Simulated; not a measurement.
**Run report: NbHClOF3, molecular dynamics (part 1 of 2)**

NbHClOF3, SMILES [OH][Nb]([F])([F])([F])[Cl], computed with RKS revPBE-d3bjatm/def2-SVP.

The geometry comes from this level: PBE0-D4/def2-TZVP. Figures and captions count atoms from 1; the log counts them from 0 in places.

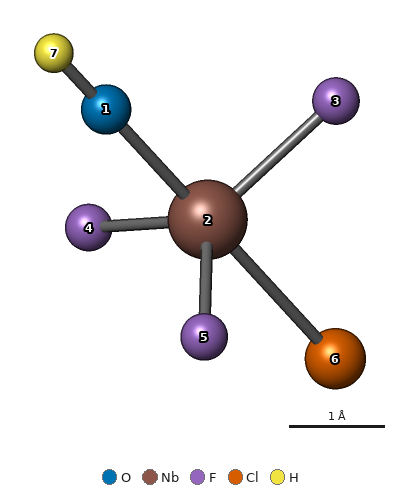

Fig. 1: The structure as given in the input (ball-and-stick view, seen at a tilt; atoms are numbered from 1 in the order of the input). Sticks mark near contacts.

**The input**
```yaml
crystal:
  periodic: [false, false, false]
  atoms:
    - {symbol: O, position_ang: [0.449733, -1.276555, -0.753261]}
    - {symbol: Nb, position_ang: [-0.083168, 0.250818, 0.149283]}
    - {symbol: F, position_ang: [0.995430, -0.173147, 1.580162]}
    - {symbol: F, position_ang: [-1.838920, -0.303559, 0.127981]}
    - {symbol: F, position_ang: [0.561675, 1.318069, -1.205945]}
    - {symbol: Cl, position_ang: [-0.751578, 2.176176, 1.281518]}
    - {symbol: H, position_ang: [0.728128, -2.059804, -1.225338]}
basis:
  gaussian: {orbitals: def2-SVP}
hamiltonian: {xc: {name: revPBE}, dispersion: d3bjatm}
md: {timestep: 1 fs, n_steps: 50, ensemble: nvt_langevin, temperature: 700, initial_velocities: maxwell_boltzmann, friction: 0.01, seed: 560}
```

Hardware: 4 threads of AMD EPYC, 23 GiB of memory available, shared host.

Launched with:
```bash
dft run in.yaml --threads 4 --pin off --events-out ev --progress --plain --max-ram 10444MiB
```

**Log**
```
Functional definition: revPBE
  name "revPBE"
  cite "Zhang & Yang, Phys. Rev. Lett. 80, 890 (1998) doi:10.1103/PhysRevLett.80.890"
  cite "Perdew, Burke & Ernzerhof, Phys. Rev. Lett. 77, 3865 (1996) doi:10.1103/PhysRevLett.77.3865"
  parameter kappa = 1.245
  parameter beta = 0.06672455060314922
  exchange = pbe_x(kappa = kappa, mu = beta*pi^2/3)
  correlation = pbe_c(beta = beta)
1117 factors; their error is unknown
mean field evaluation 1: about -24268.3214 eV, gradient 8.0e1 eV
mean field evaluation 2: about -24067.6806 eV, gradient 2.9e2 eV
mean field evaluation 4: about -24277.3539 eV, gradient 3.0e1 eV
mean field evaluation 8: about -24279.0882 eV, gradient 2.6e-1 eV
mean field evaluation 16: about -24279.0399 eV, gradient 8.6e-4 eV
mean field -24279.03989626 eV, -892.2382592633 hartree, gradient 5.1e-5 eV, S^2 0.000000; 0 other end points of the search recorded, 0 dependent functions left out
the calculation of the forces begins
reference -24279.03998780 eV, -892.2382626273 hartree; 33, 33 occupied and 77, 77 virtual orbitals, 1117 factors
md step     0: t =     0.00 fs  T =   600.0 K  F+E_penalty+E_count = -24279.40567205 eV  E_kin = 0.542892 eV  (30 SCF iters)
these checks for a lower state are left out or cut short: starts, cluster_reference, orbital_swaps, neighbouring_geometries, increment
1117 factors; their error is unknown
mean field -24279.04244079 eV, -892.2383527730 hartree, gradient 9.1e-6 eV, S^2 0.000000; 0 other end points of the search recorded, 0 dependent functions left out
the calculation of the forces begins
reference -24279.04253236 eV, -892.2383561382 hartree; 33, 33 occupied and 77, 77 virtual orbitals, 1117 factors
md step     1: t =     1.00 fs  T =   582.8 K  F+E_penalty+E_count = -24279.40818910 eV  E_kin = 0.527327 eV  (33 SCF iters, 3 dispersion substeps)
[... from here on the SCF iterations and repeated set-up lines of each step are left out, up to the last step ...]
md step     2: t =     2.00 fs  T =   526.3 K  F+E_penalty+E_count = -24279.40473325 eV  E_kin = 0.476217 eV  (33 SCF iters, 3 dispersion substeps)
md step     3: t =     3.00 fs  T =   503.8 K  F+E_penalty+E_count = -24279.40220990 eV  E_kin = 0.455878 eV  (33 SCF iters, 3 dispersion substeps)
md step     4: t =     4.00 fs  T =   520.0 K  F+E_penalty+E_count = -24279.40045399 eV  E_kin = 0.470507 eV  (33 SCF iters, 3 dispersion substeps)
md step     5: t =     5.00 fs  T =   542.7 K  F+E_penalty+E_count = -24279.39843500 eV  E_kin = 0.491024 eV  (33 SCF iters, 3 dispersion substeps)
md step     6: t =     6.00 fs  T =   591.5 K  F+E_penalty+E_count = -24279.39147344 eV  E_kin = 0.535164 eV  (33 SCF iters, 3 dispersion substeps)
md step     7: t =     7.00 fs  T =   529.1 K  F+E_penalty+E_count = -24279.37917180 eV  E_kin = 0.478731 eV  (33 SCF iters, 3 dispersion substeps)
md step     8: t =     8.00 fs  T =   551.1 K  F+E_penalty+E_count = -24279.37239329 eV  E_kin = 0.498688 eV  (33 SCF iters, 3 dispersion substeps)
md step     9: t =     9.00 fs  T =   539.7 K  F+E_penalty+E_count = -24279.36894704 eV  E_kin = 0.488315 eV  (32 SCF iters, 3 dispersion substeps)
md step    10: t =    10.00 fs  T =   535.0 K  F+E_penalty+E_count = -24279.35928578 eV  E_kin = 0.484087 eV  (32 SCF iters, 3 dispersion substeps)
md step    11: t =    11.00 fs  T =   515.6 K  F+E_penalty+E_count = -24279.34471643 eV  E_kin = 0.466511 eV  (32 SCF iters, 3 dispersion substeps)
md step    12: t =    12.00 fs  T =   586.4 K  F+E_penalty+E_count = -24279.33249153 eV  E_kin = 0.530592 eV  (32 SCF iters, 3 dispersion substeps)
md step    13: t =    13.00 fs  T =   566.3 K  F+E_penalty+E_count = -24279.32029087 eV  E_kin = 0.512386 eV  (32 SCF iters, 3 dispersion substeps)
md step    14: t =    14.00 fs  T =   595.3 K  F+E_penalty+E_count = -24279.30270874 eV  E_kin = 0.538608 eV  (32 SCF iters, 3 dispersion substeps)
md step    15: t =    15.00 fs  T =   560.0 K  F+E_penalty+E_count = -24279.27486874 eV  E_kin = 0.506692 eV  (32 SCF iters, 3 dispersion substeps)
md step    16: t =    16.00 fs  T =   555.7 K  F+E_penalty+E_count = -24279.24770769 eV  E_kin = 0.502840 eV  (32 SCF iters, 3 dispersion substeps)
md step    17: t =    17.00 fs  T =   523.6 K  F+E_penalty+E_count = -24279.23751035 eV  E_kin = 0.473735 eV  (32 SCF iters, 3 dispersion substeps)
md step    18: t =    18.00 fs  T =   489.6 K  F+E_penalty+E_count = -24279.22802866 eV  E_kin = 0.442977 eV  (32 SCF iters, 3 dispersion substeps)
md step    19: t =    19.00 fs  T =   522.0 K  F+E_penalty+E_count = -24279.20558970 eV  E_kin = 0.472348 eV  (32 SCF iters, 3 dispersion substeps)
md step    20: t =    20.00 fs  T =   510.6 K  F+E_penalty+E_count = -24279.18097358 eV  E_kin = 0.461998 eV  (33 SCF iters, 3 dispersion substeps)
md step    21: t =    21.00 fs  T =   472.8 K  F+E_penalty+E_count = -24279.16270181 eV  E_kin = 0.427814 eV  (33 SCF iters, 3 dispersion substeps)
md step    22: t =    22.00 fs  T =   470.4 K  F+E_penalty+E_count = -24279.15294447 eV  E_kin = 0.425634 eV  (34 SCF iters, 3 dispersion substeps)
md step    23: t =    23.00 fs  T =   421.2 K  F+E_penalty+E_count = -24279.14418315 eV  E_kin = 0.381142 eV  (33 SCF iters, 3 dispersion substeps)
md step    24: t =    24.00 fs  T =   436.7 K  F+E_penalty+E_count = -24279.13404134 eV  E_kin = 0.395120 eV  (34 SCF iters, 3 dispersion substeps)
md step    25: t =    25.00 fs  T =   450.3 K  F+E_penalty+E_count = -24279.12760851 eV  E_kin = 0.407482 eV  (35 SCF iters, 3 dispersion substeps)
md step    26: t =    26.00 fs  T =   456.3 K  F+E_penalty+E_count = -24279.12665489 eV  E_kin = 0.412914 eV  (34 SCF iters, 3 dispersion substeps)
md step    27: t =    27.00 fs  T =   452.7 K  F+E_penalty+E_count = -24279.12332711 eV  E_kin = 0.409579 eV  (34 SCF iters, 3 dispersion substeps)
md step    28: t =    28.00 fs  T =   487.2 K  F+E_penalty+E_count = -24279.12271931 eV  E_kin = 0.440840 eV  (35 SCF iters, 3 dispersion substeps)
md step    29: t =    29.00 fs  T =   541.2 K  F+E_penalty+E_count = -24279.12456427 eV  E_kin = 0.489681 eV  (33 SCF iters, 3 dispersion substeps)
md step    30: t =    30.00 fs  T =   611.4 K  F+E_penalty+E_count = -24279.12839533 eV  E_kin = 0.553174 eV  (34 SCF iters, 3 dispersion substeps)
md step    31: t =    31.00 fs  T =   633.8 K  F+E_penalty+E_count = -24279.13704414 eV  E_kin = 0.573482 eV  (33 SCF iters, 3 dispersion substeps)
md step    32: t =    32.00 fs  T =   680.1 K  F+E_penalty+E_count = -24279.14831770 eV  E_kin = 0.615386 eV  (32 SCF iters, 3 dispersion substeps)
md step    33: t =    33.00 fs  T =   677.3 K  F+E_penalty+E_count = -24279.15486289 eV  E_kin = 0.612817 eV  (32 SCF iters, 3 dispersion substeps)
md step    34: t =    34.00 fs  T =   650.1 K  F+E_penalty+E_count = -24279.16295274 eV  E_kin = 0.588181 eV  (32 SCF iters, 3 dispersion substeps)
md step    35: t =    35.00 fs  T =   611.6 K  F+E_penalty+E_count = -24279.17506165 eV  E_kin = 0.553363 eV  (32 SCF iters, 3 dispersion substeps)
md step    36: t =    36.00 fs  T =   646.7 K  F+E_penalty+E_count = -24279.19301744 eV  E_kin = 0.585124 eV  (33 SCF iters, 3 dispersion substeps)
md step    37: t =    37.00 fs  T =   701.9 K  F+E_penalty+E_count = -24279.21118549 eV  E_kin = 0.635055 eV  (33 SCF iters, 3 dispersion substeps)
md step    38: t =    38.00 fs  T =   667.5 K  F+E_penalty+E_count = -24279.22066837 eV  E_kin = 0.603966 eV  (32 SCF iters, 3 dispersion substeps)
md step    39: t =    39.00 fs  T =   632.1 K  F+E_penalty+E_count = -24279.23135654 eV  E_kin = 0.571954 eV  (32 SCF iters, 3 dispersion substeps)
md step    40: t =    40.00 fs  T =   724.9 K  F+E_penalty+E_count = -24279.24837197 eV  E_kin = 0.655899 eV  (32 SCF iters, 3 dispersion substeps)
md step    41: t =    41.00 fs  T =   784.1 K  F+E_penalty+E_count = -24279.26332580 eV  E_kin = 0.709492 eV  (32 SCF iters, 3 dispersion substeps)
md step    42: t =    42.00 fs  T =   737.5 K  F+E_penalty+E_count = -24279.26893416 eV  E_kin = 0.667276 eV  (32 SCF iters, 3 dispersion substeps)
md step    43: t =    43.00 fs  T =   747.6 K  F+E_penalty+E_count = -24279.26430723 eV  E_kin = 0.676452 eV  (33 SCF iters, 3 dispersion substeps)
md step    44: t =    44.00 fs  T =   703.3 K  F+E_penalty+E_count = -24279.25657199 eV  E_kin = 0.636370 eV  (33 SCF iters, 3 dispersion substeps)
md step    45: t =    45.00 fs  T =   667.0 K  F+E_penalty+E_count = -24279.25553778 eV  E_kin = 0.603559 eV  (32 SCF iters, 3 dispersion substeps)
md step    46: t =    46.00 fs  T =   719.7 K  F+E_penalty+E_count = -24279.25146180 eV  E_kin = 0.651224 eV  (32 SCF iters, 3 dispersion substeps)
md step    47: t =    47.00 fs  T =   761.0 K  F+E_penalty+E_count = -24279.23885400 eV  E_kin = 0.688554 eV  (32 SCF iters, 3 dispersion substeps)
md step    48: t =    48.00 fs  T =   771.0 K  F+E_penalty+E_count = -24279.22282241 eV  E_kin = 0.697616 eV  (33 SCF iters, 3 dispersion substeps)
md step    49: t =    49.00 fs  T =   742.1 K  F+E_penalty+E_count = -24279.20799744 eV  E_kin = 0.671441 eV  (32 SCF iters, 3 dispersion substeps)
these checks for a lower state are left out or cut short: starts, cluster_reference, orbital_swaps, neighbouring_geometries, increment
1117 factors; their error is unknown
mean field -24278.83789000 eV, -892.2308356700 hartree, gradient 1.4e-5 eV, S^2 0.000000; 0 other end points of the search recorded, 0 dependent functions left out
the calculation of the forces begins
reference -24278.83798123 eV, -892.2308390229 hartree; 33, 33 occupied and 77, 77 virtual orbitals, 1117 factors
1117 factors; their error is unknown
mean field evaluation 416: about -24267.5697 eV, gradient 8.0e1 eV
mean field -24278.83789000 eV, -892.2308356700 hartree, gradient 1.5e-5 eV, S^2 0.000000; 1 other end points of the search recorded, 0 dependent functions left out
the calculation of the forces begins
reference -24278.83798123 eV, -892.2308390229 hartree; 33, 33 occupied and 77, 77 virtual orbitals, 1117 factors
md step    50: t =    50.00 fs  T =   797.6 K  F+E_penalty+E_count = -24279.19975125 eV  E_kin = 0.721646 eV  (32 SCF iters, 3 dispersion substeps)
```

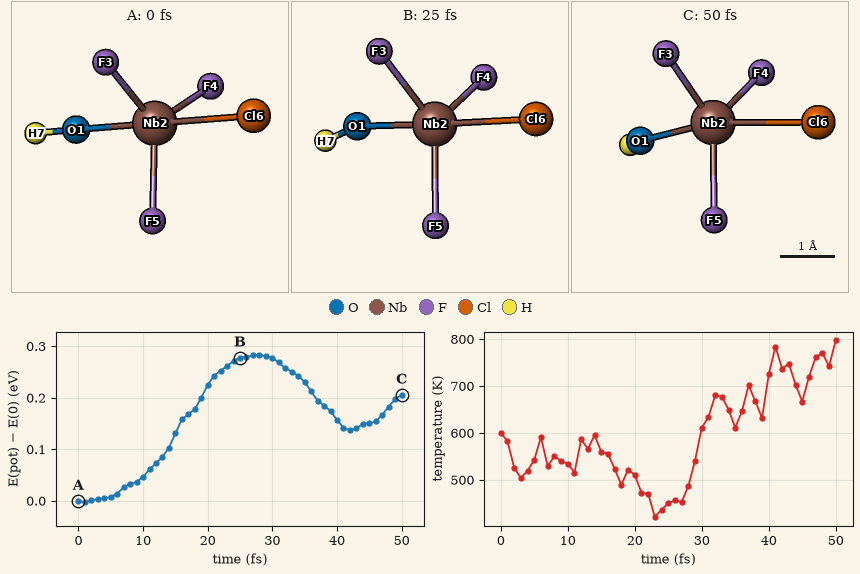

Fig. 2: Frames of the molecular dynamics (ball-and-stick, seen at a tilt) above the curves, on which the letters mark them. The trajectory kept here has 51 frames over 50 fs. The temperature starts at 600 K, ranges from 421 to 798 K and averages 656 K over the second half. The potential energy ends 0.206 eV above its first value. After an unweighted best fit of the last frame on the first, the root-mean-square displacement is 0.29 Å.

The run behind this (7 atoms in its input) took 57 s of wall time on 4 threads of AMD EPYC 7B13. The machine was shared with other jobs. The program was a development build.
